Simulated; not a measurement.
# MgF+ (triplet): PBE, BLYP, r2SCAN, B97M-V, PBE0, B3LYP, wB97M-V, B2PLYP over vertical gaps between states, def2-QZVPP

Aim: run MgF+ (triplet) with these functionals over vertical gaps between states, and hold them against the top wave-function level at the same points.

Method: def2-QZVPP, all electrons in the functionals, frozen cores in the correlation of double hybrids and RPA; program: unnamed code, Gaussian basis.

The runs, in order: PBE, BLYP, r2SCAN, B97M-V, PBE0, B3LYP, wB97M-V, B2PLYP, at charge 1, triplet; charge 1, singlet; charge 1, quintet.

2 further runs of the same task are left out: 2 set aside as unsound or not needed.

### 1 The geometry

The geometry is a PBE0/def2-TZVP stationary point (not a proven minimum).

2 atoms, charge 1, spin multiplicity 3.

Atoms are counted from 1 here; the program's logs count them from 0.

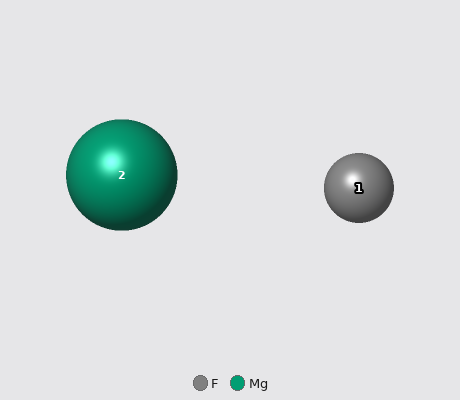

The structure; fluorine grey, magnesium teal; atoms are numbered from 1 in the order of the file.

No dispersion term is added; B97M-V, wB97M-V hold VV10 nonlocal correlation. B3LYP takes the VWN-RPA correlation.

The geometry shown and the zero of energy belong to the point charge 1, triplet. The yardstick, UCCSD(T), and other wave-function levels (R restricted, U unrestricted, valence and pair active spaces) come from earlier runs.

### 2 PBE, charge 1, triplet

The input, in.yaml:

```yaml
crystal:
  periodic: [false, false, false]
  atoms:
    - {symbol: F, position_ang: [0.000000, 0.000000, 0.000000]}
    - {symbol: Mg, position_ang: [0.000000, 0.000000, 2.549800]}
basis:
  gaussian: {orbitals: "def2-QZVPP.json"}
total_charge: 1
magnetization: {spin_polarized: true, initial_magnetization: 2}
hamiltonian: {xc: {name: PBE}}
output: {orbitals: {seedname: orbitals}}
```

Started as:

```sh
> dft run in.yaml --threads 1 --pin off --events-out ev --progress --plain --max-ram 2393MiB
```

The program printed:

```text
Functional definition: PBE
  name "PBE"
  cite "Perdew, Burke & Ernzerhof, Phys. Rev. Lett. 77, 3865 (1996) doi:10.1103/PhysRevLett.77.3865"
  parent pbe
  parameter kappa = 0.804
  parameter beta = 0.06672455060314922
  exchange = pbe_x(kappa = kappa, mu = beta*pi^2/3)
  correlation = pbe_c(beta = beta)
559 factors; their error is unknown
mean field evaluation 1: about -8137.2325 eV, gradient 5.6e1 eV
mean field evaluation 2: about -8043.7960 eV, gradient 1.4e2 eV
mean field evaluation 4: about -8145.8107 eV, gradient 3.0e0 eV
mean field evaluation 8: about -8145.8384 eV, gradient 1.7e-2 eV
mean field evaluation 16: about -8145.8324 eV, gradient 4.9e-5 eV
mean field evaluation 32: about -8145.4355 eV, gradient 6.0e-6 eV
mean field -8145.83238297 eV, -299.3538186308 hartree, gradient 1.3e-5 eV, S^2 2.001509; 7 other end points of the search recorded, 0 dependent functions left out
reference -8145.83242506 eV, -299.3538201773 hartree; 11, 9 occupied and 109, 111 virtual orbitals, 559 factors
Total energy: -8145.83242506 eV, -299.3538201773 hartree
```

It took 6 s on 1 thread of Arm Neoverse V1, shared host.

From the report: ⟨S²⟩ of the determinant 2.002 (pure triplet: 2.00).

### 3 PBE, charge 1, singlet

in.yaml: that of step 2 with these lines changed.

```diff
@@ -8,3 +8,3 @@
 total_charge: 1
-magnetization: {spin_polarized: true, initial_magnetization: 2}
+magnetization: {spin_polarized: true, initial_magnetization: 0}
 hamiltonian: {xc: {name: PBE}}
```

Same command.

The program printed, shortened:

```text
Functional definition: PBE
  name "PBE"
  cite "Perdew, Burke & Ernzerhof, Phys. Rev. Lett. 77, 3865 (1996) doi:10.1103/PhysRevLett.77.3865"
  parent pbe
[...]
559 factors; their error is unknown
[...]
mean field -8147.48183662 eV, -299.4144349343 hartree, gradient 1.7e-6 eV, S^2 0.074317; 17 other end points of the search recorded, 0 dependent functions left out
reference -8147.48187824 eV, -299.4144364637 hartree; 10, 10 occupied and 110, 110 virtual orbitals, 559 factors
Total energy: -8147.48187824 eV, -299.4144364637 hartree
```

Run time: 17 s. Hardware: 1 thread of Arm Neoverse V1, shared host.

From the report: ⟨S²⟩ of the determinant 0.074 (pure singlet: 0.00).

From charge 1, triplet: -38.0 kcal/mol.

### 4 PBE, charge 1, quintet

in.yaml: that of step 3 with these lines changed.

```diff
@@ -8,3 +8,3 @@
 total_charge: 1
-magnetization: {spin_polarized: true, initial_magnetization: 0}
+magnetization: {spin_polarized: true, initial_magnetization: 4}
 hamiltonian: {xc: {name: PBE}}
```

Launched as before.

The program printed, shortened:

```text
Functional definition: PBE
  name "PBE"
  cite "Perdew, Burke & Ernzerhof, Phys. Rev. Lett. 77, 3865 (1996) doi:10.1103/PhysRevLett.77.3865"
  parent pbe
[...]
559 factors; their error is unknown
[...]
mean field -8132.66446455 eV, -298.8699065541 hartree, gradient 3.4e-6 eV, S^2 6.001654; 25 other end points of the search recorded, 0 dependent functions left out
reference -8132.66451646 eV, -298.8699084620 hartree; 12, 8 occupied and 108, 112 virtual orbitals, 559 factors
Total energy: -8132.66451646 eV, -298.8699084620 hartree
```

It took 30 s on 1 thread of Arm Neoverse V1, shared host.

From the report: ⟨S²⟩ of the determinant 6.002 (pure quintet: 6.00).

From charge 1, triplet: +303.7 kcal/mol.

### 5 BLYP, charge 1, triplet

in.yaml: that of step 4 with these lines changed.

```diff
@@ -8,4 +8,3 @@
 total_charge: 1
-magnetization: {spin_polarized: true, initial_magnetization: 4}
-hamiltonian: {xc: {name: PBE}}
-output: {orbitals: {seedname: orbitals}}
+magnetization: {spin_polarized: true, initial_magnetization: 2}
+hamiltonian: {xc: {name: BLYP}}
```

The command is unchanged.

The program printed:

```text
Functional definition: BLYP
  name "BLYP"
  cite "Becke, Phys. Rev. A 38, 3098 (1988) doi:10.1103/PhysRevA.38.3098"
  cite "Lee, Yang & Parr, Phys. Rev. B 37, 785 (1988) doi:10.1103/PhysRevB.37.785"
  parameter beta = 0.0042
  parameter a = 0.04918
  parameter b = 0.132
  parameter c = 0.2533
  parameter d = 0.349
  exchange = b88_x(beta = beta)
  correlation = lyp_c(a = a, b = b, c = c, d = d)
559 factors; their error is unknown
mean field evaluation 1: about -8143.0407 eV, gradient 5.7e1 eV
mean field evaluation 2: about -8042.7433 eV, gradient 1.5e2 eV
mean field evaluation 4: about -8151.9572 eV, gradient 3.2e0 eV
mean field evaluation 8: about -8151.9884 eV, gradient 1.8e-2 eV
mean field evaluation 16: about -8151.9823 eV, gradient 3.4e-5 eV
mean field evaluation 32: about -8151.5858 eV, gradient 6.9e-6 eV
mean field -8151.98232402 eV, -299.5798247958 hartree, gradient 2.2e-5 eV, S^2 2.001607; 7 other end points of the search recorded, 0 dependent functions left out
reference -8151.98258455 eV, -299.5798343699 hartree; 11, 9 occupied and 109, 111 virtual orbitals, 559 factors
Total energy: -8151.98258455 eV, -299.5798343699 hartree
```

Wall time 7.5 s (1 thread of Arm Neoverse V1, shared host).

From the report: ⟨S²⟩ of the determinant 2.002 (pure triplet: 2.00).

### 6 BLYP, charge 1, singlet

in.yaml: that of step 5 with these lines changed.

```diff
@@ -8,3 +8,3 @@
 total_charge: 1
-magnetization: {spin_polarized: true, initial_magnetization: 2}
+magnetization: {spin_polarized: true, initial_magnetization: 0}
 hamiltonian: {xc: {name: BLYP}}
```

Launched as before.

The program printed, shortened:

```text
Functional definition: BLYP
  name "BLYP"
  cite "Becke, Phys. Rev. A 38, 3098 (1988) doi:10.1103/PhysRevA.38.3098"
  cite "Lee, Yang & Parr, Phys. Rev. B 37, 785 (1988) doi:10.1103/PhysRevB.37.785"
[...]
559 factors; their error is unknown
[...]
mean field -8153.65014178 eV, -299.6411159677 hartree, gradient 1.5e-6 eV, S^2 0.095721; 17 other end points of the search recorded, 0 dependent functions left out
reference -8153.65041312 eV, -299.6411259393 hartree; 10, 10 occupied and 110, 110 virtual orbitals, 559 factors
Total energy: -8153.65041312 eV, -299.6411259393 hartree
```

It took 19 s on 1 thread of Arm Neoverse V1, shared host.

From the report: ⟨S²⟩ of the determinant 0.096 (pure singlet: 0.00).

From charge 1, triplet: -38.5 kcal/mol.

### 7 BLYP, charge 1, quintet

in.yaml: that of step 6 with these lines changed.

```diff
@@ -8,3 +8,3 @@
 total_charge: 1
-magnetization: {spin_polarized: true, initial_magnetization: 0}
+magnetization: {spin_polarized: true, initial_magnetization: 4}
 hamiltonian: {xc: {name: BLYP}}
```

Same command.

The program printed, shortened:

```text
Functional definition: BLYP
  name "BLYP"
  cite "Becke, Phys. Rev. A 38, 3098 (1988) doi:10.1103/PhysRevA.38.3098"
  cite "Lee, Yang & Parr, Phys. Rev. B 37, 785 (1988) doi:10.1103/PhysRevB.37.785"
[...]
559 factors; their error is unknown
[...]
mean field -8138.57072384 eV, -299.0869575796 hartree, gradient 9.2e-6 eV, S^2 6.001656; 23 other end points of the search recorded, 0 dependent functions left out
reference -8138.57103420 eV, -299.0869689852 hartree; 12, 8 occupied and 108, 112 virtual orbitals, 559 factors
Total energy: -8138.57103420 eV, -299.0869689852 hartree
```

It took 28 s on 1 thread of Arm Neoverse V1, shared host.

From the report: ⟨S²⟩ of the determinant 6.002 (pure quintet: 6.00).

From charge 1, triplet: +309.3 kcal/mol.

### 8 r2SCAN, charge 1, triplet

in.yaml: that of step 7 with these lines changed.

```diff
@@ -8,3 +8,3 @@
 total_charge: 1
-magnetization: {spin_polarized: true, initial_magnetization: 4}
-hamiltonian: {xc: {name: BLYP}}
+magnetization: {spin_polarized: true, initial_magnetization: 2}
+hamiltonian: {xc: {name: r2SCAN}}
```

Launched as before.

The program printed:

```text
Functional definition: r2SCAN
  name "r2SCAN"
  cite "Furness, Kaplan, Ning, Perdew & Sun, J. Phys. Chem. Lett. 11, 8208 (2020) doi:10.1021/acs.jpclett.0c02405"
  cite "Furness, Kaplan, Ning, Perdew & Sun, J. Phys. Chem. Lett. 11, 9248 (2020) doi:10.1021/acs.jpclett.0c03077"
  parent r2scan
  parameter k0 = 0.174
  parameter k1 = 0.065
  parameter a1 = 4.9479
  exchange = r2scan_x(k0 = k0, k1 = k1, a1 = a1)
  correlation = r2scan_c
559 factors; their error is unknown
mean field evaluation 1: about -8142.8707 eV, gradient 5.1e1 eV
mean field evaluation 2: about -8095.2620 eV, gradient 1.1e2 eV
mean field evaluation 4: about -8150.0783 eV, gradient 1.7e0 eV
mean field evaluation 8: about -8150.0905 eV, gradient 2.0e-2 eV
mean field evaluation 16: about -8150.0845 eV, gradient 2.7e-5 eV
mean field -8150.08449106 eV, -299.5100807207 hartree, gradient 9.6e-6 eV, S^2 2.002844; 1 other end points of the search recorded, 0 dependent functions left out
reference -8150.08450453 eV, -299.5100812159 hartree; 11, 9 occupied and 109, 111 virtual orbitals, 559 factors
Total energy: -8150.08450453 eV, -299.5100812159 hartree
```

It took 7.5 s on 1 thread of Arm Neoverse V1, shared host.

From the report: ⟨S²⟩ of the determinant 2.003 (pure triplet: 2.00).

### 9 r2SCAN, charge 1, singlet

in.yaml: that of step 8 with these lines changed.

```diff
@@ -8,3 +8,3 @@
 total_charge: 1
-magnetization: {spin_polarized: true, initial_magnetization: 2}
+magnetization: {spin_polarized: true, initial_magnetization: 0}
 hamiltonian: {xc: {name: r2SCAN}}
```

The command is unchanged.

The program printed:

```text
Functional definition: r2SCAN
  name "r2SCAN"
  cite "Furness, Kaplan, Ning, Perdew & Sun, J. Phys. Chem. Lett. 11, 8208 (2020) doi:10.1021/acs.jpclett.0c02405"
  cite "Furness, Kaplan, Ning, Perdew & Sun, J. Phys. Chem. Lett. 11, 9248 (2020) doi:10.1021/acs.jpclett.0c03077"
  parent r2scan
  parameter k0 = 0.174
  parameter k1 = 0.065
  parameter a1 = 4.9479
  exchange = r2scan_x(k0 = k0, k1 = k1, a1 = a1)
  correlation = r2scan_c
559 factors; their error is unknown
mean field evaluation 1: about -8128.2335 eV, gradient 8.9e1 eV
mean field evaluation 2: about -7808.8948 eV, gradient 1.5e2 eV
mean field evaluation 4: about -8150.7845 eV, gradient 6.9e0 eV
mean field evaluation 8: about -8151.2850 eV, gradient 4.9e-1 eV
mean field evaluation 16: about -8151.2822 eV, gradient 2.2e-4 eV
mean field evaluation 32: about -8151.3466 eV, gradient 9.3e-6 eV
mean field -8151.34662564 eV, -299.5564633112 hartree, gradient 4.3e-6 eV, S^2 0.257283; 5 other end points of the search recorded, 0 dependent functions left out
reference -8151.34664130 eV, -299.5564638865 hartree; 10, 10 occupied and 110, 110 virtual orbitals, 559 factors
Total energy: -8151.34664130 eV, -299.5564638865 hartree
```

Run time: 15 s. Hardware: 1 thread of Arm Neoverse V1, shared host.

From the report: ⟨S²⟩ of the determinant 0.257 (pure singlet: 0.00).

From charge 1, triplet: -29.1 kcal/mol.

### 10 r2SCAN, charge 1, quintet

in.yaml: that of step 9 with these lines changed.

```diff
@@ -8,3 +8,3 @@
 total_charge: 1
-magnetization: {spin_polarized: true, initial_magnetization: 0}
+magnetization: {spin_polarized: true, initial_magnetization: 4}
 hamiltonian: {xc: {name: r2SCAN}}
```

Launched as before.

The program printed, shortened:

```text
Functional definition: r2SCAN
  name "r2SCAN"
  cite "Furness, Kaplan, Ning, Perdew & Sun, J. Phys. Chem. Lett. 11, 8208 (2020) doi:10.1021/acs.jpclett.0c02405"
  cite "Furness, Kaplan, Ning, Perdew & Sun, J. Phys. Chem. Lett. 11, 9248 (2020) doi:10.1021/acs.jpclett.0c03077"
  parent r2scan
[...]
559 factors; their error is unknown
[...]
mean field -8136.95457015 eV, -299.0275650269 hartree, gradient 8.1e-6 eV, S^2 6.003445; 12 other end points of the search recorded, 0 dependent functions left out
reference -8136.95459959 eV, -299.0275661090 hartree; 12, 8 occupied and 108, 112 virtual orbitals, 559 factors
Total energy: -8136.95459959 eV, -299.0275661090 hartree
```

It took 30 s on 1 thread of Arm Neoverse V1, shared host.

From the report: ⟨S²⟩ of the determinant 6.003 (pure quintet: 6.00).

From charge 1, triplet: +302.8 kcal/mol.

### 11 B97M-V, charge 1, triplet

in.yaml: that of step 10 with these lines changed.

```diff
@@ -8,3 +8,3 @@
 total_charge: 1
-magnetization: {spin_polarized: true, initial_magnetization: 4}
-hamiltonian: {xc: {name: r2SCAN}}
+magnetization: {spin_polarized: true, initial_magnetization: 2}
+hamiltonian: {xc: {name: B97M-V}}
```

The command is unchanged.

The program printed, shortened:

```text
Functional definition: B97M-V
  name "B97M-V"
  cite "Mardirossian & Head-Gordon, J. Chem. Phys. 142, 074111 (2015) doi:10.1063/1.4907719"
  cite "Becke, J. Chem. Phys. 107, 8554 (1997) doi:10.1063/1.475007"
  cite "Vydrov & Van Voorhis, J. Chem. Phys. 133, 244103 (2010) doi:10.1063/1.3521275"
  # Of w^i u^j: cxij and so on, Table III.
[...]
  gx(w, u) = cx00 + cx01*u + cx02*u^2 + (cx10 + cx11*u)*w
  gss(w, u) = css00 + css02*u^2 + css10*w + (css32*w^3 + css42*w^4)*u^2
  gos(w, u) = cos00 + cos01*u + cos03*u^3 + cos10*w + cos32*w^3*u^2
[...]
      + integral(e_c_pw_mod_opposite_spin*gos(b97_w_opposite, b97_u_opposite)) + vv10(b, c)
559 factors; their error is unknown
[...]
mean field -8149.68004568 eV, -299.4952176273 hartree, gradient 2.2e-5 eV, S^2 2.002938; 1 other end points of the search recorded, 0 dependent functions left out
reference -8149.68011111 eV, -299.4952200317 hartree; 11, 9 occupied and 109, 111 virtual orbitals, 559 factors
Total energy: -8149.68011111 eV, -299.4952200317 hartree
```

Run time: 14 s. Hardware: 1 thread of Arm Neoverse V1, shared host; peak memory 0.25 GiB.

From the report: ⟨S²⟩ of the determinant 2.003 (pure triplet: 2.00).

### 12 B97M-V, charge 1, singlet

in.yaml: that of step 11 with these lines changed.

```diff
@@ -8,3 +8,3 @@
 total_charge: 1
-magnetization: {spin_polarized: true, initial_magnetization: 2}
+magnetization: {spin_polarized: true, initial_magnetization: 0}
 hamiltonian: {xc: {name: B97M-V}}
```

Same command.

The program printed, shortened:

```text
Functional definition: B97M-V
  name "B97M-V"
  cite "Mardirossian & Head-Gordon, J. Chem. Phys. 142, 074111 (2015) doi:10.1063/1.4907719"
  cite "Becke, J. Chem. Phys. 107, 8554 (1997) doi:10.1063/1.475007"
  cite "Vydrov & Van Voorhis, J. Chem. Phys. 133, 244103 (2010) doi:10.1063/1.3521275"
  # Of w^i u^j: cxij and so on, Table III.
[...]
  gx(w, u) = cx00 + cx01*u + cx02*u^2 + (cx10 + cx11*u)*w
  gss(w, u) = css00 + css02*u^2 + css10*w + (css32*w^3 + css42*w^4)*u^2
  gos(w, u) = cos00 + cos01*u + cos03*u^3 + cos10*w + cos32*w^3*u^2
[...]
      + integral(e_c_pw_mod_opposite_spin*gos(b97_w_opposite, b97_u_opposite)) + vv10(b, c)
559 factors; their error is unknown
[...]
mean field -8150.96090944 eV, -299.5422885020 hartree, gradient 1.1e-5 eV, S^2 0.281106; 5 other end points of the search recorded, 0 dependent functions left out
reference -8150.96096924 eV, -299.5422906998 hartree; 10, 10 occupied and 110, 110 virtual orbitals, 559 factors
Total energy: -8150.96096924 eV, -299.5422906998 hartree
```

Run time: 21 s. Hardware: 1 thread of Arm Neoverse V1, shared host; peak memory 0.25 GiB.

From the report: ⟨S²⟩ of the determinant 0.281 (pure singlet: 0.00).

From charge 1, triplet: -29.5 kcal/mol.

### 13 B97M-V, charge 1, quintet

in.yaml: that of step 12 with these lines changed.

```diff
@@ -8,3 +8,3 @@
 total_charge: 1
-magnetization: {spin_polarized: true, initial_magnetization: 0}
+magnetization: {spin_polarized: true, initial_magnetization: 4}
 hamiltonian: {xc: {name: B97M-V}}
```

Same command.

The program printed, shortened:

```text
Functional definition: B97M-V
  name "B97M-V"
  cite "Mardirossian & Head-Gordon, J. Chem. Phys. 142, 074111 (2015) doi:10.1063/1.4907719"
  cite "Becke, J. Chem. Phys. 107, 8554 (1997) doi:10.1063/1.475007"
  cite "Vydrov & Van Voorhis, J. Chem. Phys. 133, 244103 (2010) doi:10.1063/1.3521275"
  # Of w^i u^j: cxij and so on, Table III.
[...]
  gx(w, u) = cx00 + cx01*u + cx02*u^2 + (cx10 + cx11*u)*w
  gss(w, u) = css00 + css02*u^2 + css10*w + (css32*w^3 + css42*w^4)*u^2
  gos(w, u) = cos00 + cos01*u + cos03*u^3 + cos10*w + cos32*w^3*u^2
[...]
      + integral(e_c_pw_mod_opposite_spin*gos(b97_w_opposite, b97_u_opposite)) + vv10(b, c)
559 factors; their error is unknown
[...]
mean field -8136.52788293 eV, -299.0118845608 hartree, gradient 7.5e-6 eV, S^2 6.003457; 5 other end points of the search recorded, 0 dependent functions left out
reference -8136.52794986 eV, -299.0118870205 hartree; 12, 8 occupied and 108, 112 virtual orbitals, 559 factors
Total energy: -8136.52794986 eV, -299.0118870205 hartree
```

Run time: 35 s. Hardware: 1 thread of Arm Neoverse V1, shared host; peak memory 0.26 GiB.

From the report: ⟨S²⟩ of the determinant 6.003 (pure quintet: 6.00).

From charge 1, triplet: +303.3 kcal/mol.

### 14 PBE0, charge 1, triplet

in.yaml: that of step 13 with these lines changed.

```diff
@@ -8,3 +8,4 @@
 total_charge: 1
-magnetization: {spin_polarized: true, initial_magnetization: 4}
-hamiltonian: {xc: {name: B97M-V}}
+magnetization: {spin_polarized: true, initial_magnetization: 2}
+hamiltonian: {xc: {name: PBE0}}
+output: {orbitals: {seedname: orbitals}}
```

Launched as before.

The program printed:

```text
Functional definition: PBE0
  name "PBE0"
  cite "Adamo & Barone, J. Chem. Phys. 110, 6158 (1999) doi:10.1063/1.478522"
  cite "Perdew, Burke & Ernzerhof, Phys. Rev. Lett. 77, 3865 (1996) doi:10.1103/PhysRevLett.77.3865"
  parent pbe
  parameter a = 0.25
  parameter kappa = 0.804
  parameter beta = 0.06672455060314922
  exchange = (1 - a)*pbe_x(kappa = kappa, mu = beta*pi^2/3) + a*exact_x
  correlation = pbe_c(beta = beta)
559 factors; their error is unknown
mean field evaluation 1: about -8140.2958 eV, gradient 4.7e1 eV
mean field evaluation 2: about -8134.4974 eV, gradient 6.2e1 eV
mean field evaluation 4: about -8146.4578 eV, gradient 4.1e-1 eV
mean field evaluation 8: about -8146.5054 eV, gradient 2.2e-2 eV
mean field evaluation 16: about -8146.5054 eV, gradient 1.7e-5 eV
mean field -8146.50536123 eV, -299.3785501256 hartree, gradient 1.7e-5 eV, S^2 2.002013; 1 other end points of the search recorded, 0 dependent functions left out
reference -8146.50539186 eV, -299.3785512513 hartree; 11, 9 occupied and 109, 111 virtual orbitals, 559 factors
Total energy: -8146.50539186 eV, -299.3785512513 hartree
```

Wall time 4.3 s (1 thread of Arm Neoverse V1, shared host).

From the report: ⟨S²⟩ of the determinant 2.002 (pure triplet: 2.00).

### 15 PBE0, charge 1, singlet

in.yaml: that of step 14 with these lines changed.

```diff
@@ -8,3 +8,3 @@
 total_charge: 1
-magnetization: {spin_polarized: true, initial_magnetization: 2}
+magnetization: {spin_polarized: true, initial_magnetization: 0}
 hamiltonian: {xc: {name: PBE0}}
```

The command is unchanged.

The program printed:

```text
Functional definition: PBE0
  name "PBE0"
  cite "Adamo & Barone, J. Chem. Phys. 110, 6158 (1999) doi:10.1063/1.478522"
  cite "Perdew, Burke & Ernzerhof, Phys. Rev. Lett. 77, 3865 (1996) doi:10.1103/PhysRevLett.77.3865"
  parent pbe
  parameter a = 0.25
  parameter kappa = 0.804
  parameter beta = 0.06672455060314922
  exchange = (1 - a)*pbe_x(kappa = kappa, mu = beta*pi^2/3) + a*exact_x
  correlation = pbe_c(beta = beta)
559 factors; their error is unknown
mean field evaluation 1: about -8126.1176 eV, gradient 8.5e1 eV
mean field evaluation 2: about -7811.4938 eV, gradient 1.4e2 eV
mean field evaluation 4: about -8146.0187 eV, gradient 1.4e1 eV
mean field evaluation 8: about -8147.4368 eV, gradient 6.8e-2 eV
mean field evaluation 16: about -8147.4835 eV, gradient 2.7e-5 eV
mean field evaluation 32: about -8136.1814 eV, gradient 3.2e1 eV
mean field -8147.55574248 eV, -299.4171509244 hartree, gradient 2.1e-5 eV, S^2 0.293582; 2 other end points of the search recorded, 0 dependent functions left out
reference -8147.55577351 eV, -299.4171520648 hartree; 10, 10 occupied and 110, 110 virtual orbitals, 559 factors
Total energy: -8147.55577351 eV, -299.4171520648 hartree
```

Run time: 7.5 s. Hardware: 1 thread of Arm Neoverse V1, shared host.

From the report: ⟨S²⟩ of the determinant 0.294 (pure singlet: 0.00).

From charge 1, triplet: -24.2 kcal/mol.

### 16 PBE0, charge 1, quintet

in.yaml: that of step 15 with these lines changed.

```diff
@@ -8,3 +8,3 @@
 total_charge: 1
-magnetization: {spin_polarized: true, initial_magnetization: 0}
+magnetization: {spin_polarized: true, initial_magnetization: 4}
 hamiltonian: {xc: {name: PBE0}}
```

Same command.

The program printed, shortened:

```text
Functional definition: PBE0
  name "PBE0"
  cite "Adamo & Barone, J. Chem. Phys. 110, 6158 (1999) doi:10.1063/1.478522"
  cite "Perdew, Burke & Ernzerhof, Phys. Rev. Lett. 77, 3865 (1996) doi:10.1103/PhysRevLett.77.3865"
  parent pbe
[...]
559 factors; their error is unknown
[...]
mean field -8133.53509870 eV, -298.9019017692 hartree, gradient 7.0e-6 eV, S^2 6.002274; 13 other end points of the search recorded, 0 dependent functions left out
reference -8133.53514031 eV, -298.9019032983 hartree; 12, 8 occupied and 108, 112 virtual orbitals, 559 factors
Total energy: -8133.53514031 eV, -298.9019032983 hartree
```

It took 18 s on 1 thread of Arm Neoverse V1, shared host.

From the report: ⟨S²⟩ of the determinant 6.002 (pure quintet: 6.00).

From charge 1, triplet: +299.1 kcal/mol.

(Continued in part 2 of 2.)
